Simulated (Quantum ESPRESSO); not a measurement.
# How the atoms of Ca₂Si vibrate

Ca₂Si, cubic, space group Fm3̄m (No. 225), with a = 6.999 Å. The arrows show how the atoms move in two of the vibrations at the zone centre; half a period later all arrows turn round. Modes computed with LDA in Quantum ESPRESSO (a plane-wave cutoff of 1075 eV and 8 × 8 × 8 k-points), at the computed lattice constants.

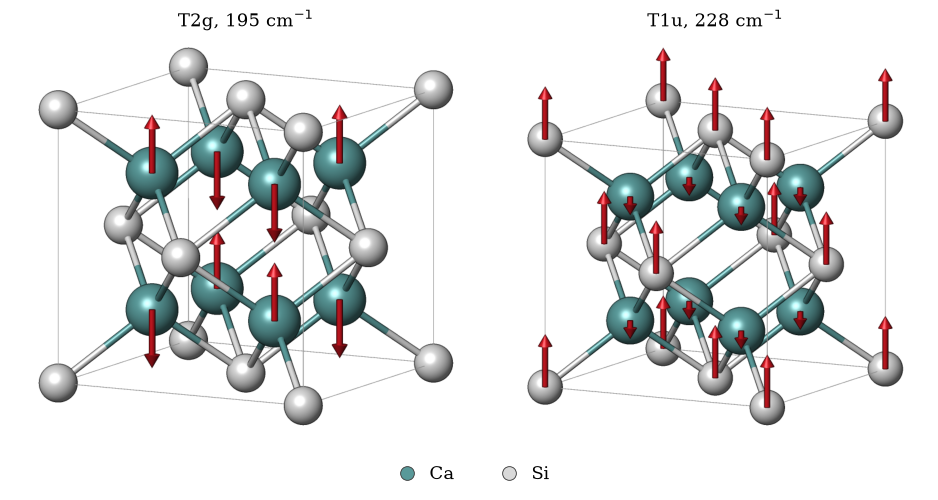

The T2g mode at 195 cm⁻¹ is threefold, so the motion can also point elsewhere; in it the Si atom stays at rest and the Ca atoms move. It absorbs no infrared light. The T1u mode at 228 cm⁻¹ is threefold, so the motion can also point elsewhere; in it Si has 74 % of the kinetic energy. It absorbs infrared light. The electric field that a polar vibration sets up near the zone centre splits off a longitudinal mode at a higher frequency, which isn't drawn here.

The run says nothing on whether this crystal structure is the stable one.

Wall times in the study that this comes from, which may hold more runs than are used here (LDA, Ca2Si, 3 atoms, k-mesh 8×8×8, cutoff 79 Ry), on shared hosts:

| program | run | hardware | wall time |
| --- | --- | --- | --- |
| Quantum ESPRESSO's pw.x | SCF | 4 MPI ranks of Arm Neoverse V2 | 25 s |
| Quantum ESPRESSO's ph.x | phonons by linear response | 4 MPI ranks of Arm Neoverse V2 | 9.4 min |
| Quantum ESPRESSO's dynmat.x | zone-centre modes, IR and Raman | 1 thread of Arm Neoverse V2 | 0.47 s |

Each time is that of one step. Some steps read the files of earlier runs, which need not all be listed here.

[This study's Quantum ESPRESSO runs used version 7.5.]
